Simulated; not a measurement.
**Run report: MgH4Cl2O2, single-point calculation**

- system: MgH4Cl2O2 (MgCl2(H2O)2)
- method: RKS PBE0-D4/def2-TZVPD

The geometry comes from this level: PBE0-D4/def2-SVP.

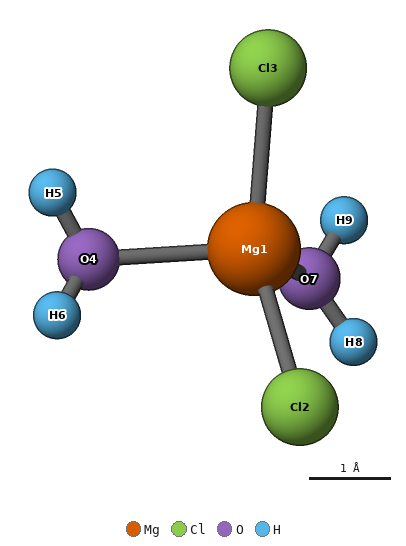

**Figure 1.** The structure (ball-and-stick view, seen at a tilt; atoms are numbered from 1 in the order of the input). Sticks mark near contacts. Bond lengths as drawn: Cl–Mg 2.26 Å, H–O 0.97 Å and Mg–O 2.06 Å.

Input:
```yaml
crystal:
  periodic: [false, false, false]
  atoms:
    - {symbol: Mg, position_ang: [0.495835, -0.003490, 0.363140]}
    - {symbol: Cl, position_ang: [-0.233215, -0.035002, 2.500315]}
    - {symbol: Cl, position_ang: [2.274841, 0.018936, -1.030175]}
    - {symbol: O, position_ang: [-0.438042, 1.697603, -0.336152]}
    - {symbol: H, position_ang: [0.095503, 2.230607, -0.941098]}
    - {symbol: H, position_ang: [-0.841936, 2.290236, 0.310546]}
    - {symbol: O, position_ang: [-0.477099, -1.690266, -0.316089]}
    - {symbol: H, position_ang: [-0.881063, -2.239099, 0.369431]}
    - {symbol: H, position_ang: [0.005176, -2.269515, -0.919919]}
basis:
  gaussian: {orbitals: def2-TZVPD, initial_orbitals: start.molden}
hamiltonian: {xc: pbe0, dispersion: d4}
scf: {omitted_lower_state_checks: [starts]}
output: {orbitals: {seedname: orbitals}}
```

Run on 4 threads of Arm Neoverse V2, 23 GiB of memory available, shared host.

Command:
```bash
dft run in.yaml --threads 4 --pin off --events-out ev --progress --plain --max-ram 3916MiB
```

Log:
```
Functional definition: PBE0
  name "PBE0"
  cite "Adamo & Barone, J. Chem. Phys. 110, 6158 (1999) doi:10.1063/1.478522"
  cite "Perdew, Burke & Ernzerhof, Phys. Rev. Lett. 77, 3865 (1996) doi:10.1103/PhysRevLett.77.3865"
  parent pbe
  parameter a = 0.25
  parameter kappa = 0.804
  parameter beta = 0.06672455060314922
  exchange = (1 - a)*pbe_x(kappa = kappa, mu = beta*pi^2/3) + a*exact_x
  correlation = pbe_c(beta = beta)
these checks for a lower state are left out or cut short: starts
1496 factors; their error is unknown
mean field evaluation 1: about -34642.1789 eV, gradient 7.7e0 eV
mean field evaluation 2: about -34642.2810 eV, gradient 1.5e-1 eV
mean field evaluation 4: about -34642.3873 eV, gradient 4.5e-4 eV
mean field -34642.38730076 eV, -1273.0842518495 hartree, gradient 1.1e-5 eV, S^2 0.000000; 0 other end points of the search recorded, 0 dependent functions left out
reference -34642.38735831 eV, -1273.0842539645 hartree; 33, 33 occupied and 210, 210 virtual orbitals, 1496 factors
Total energy: -34642.54084920 eV, -1273.0898946505 hartree
Checks for a lower state left out: starts
```

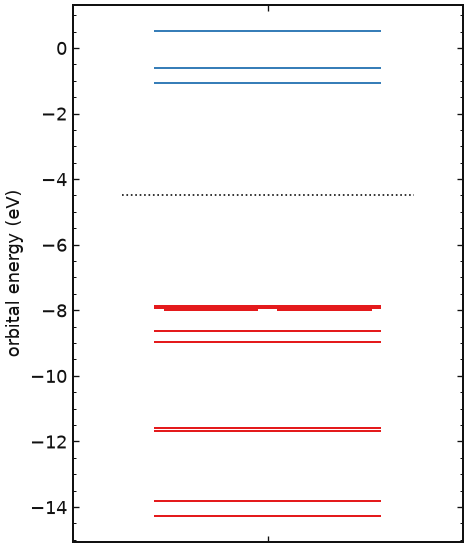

**Figure 2.** Orbital energies near the frontier; the dotted line parts filled from empty levels, and levels within 0.02 eV of each other stand side by side. Highest filled −7.87 eV, lowest empty −1.08 eV, 6.79 eV apart.

Results in brief:

| quantity | value |
| --- | --- |
| outcome | converged |
| total energy | −34642.5408 eV |
| mean-field energy | −34642.3874 eV |
| dispersion energy | −0.1535 eV |
| SCF solution under orbital rotations | stable |
| HOMO | −7.87 eV |
| LUMO | −1.08 eV |
| wall time | 3.7 s (CPU time 14 s) |
| peak memory | 0.74 GiB |
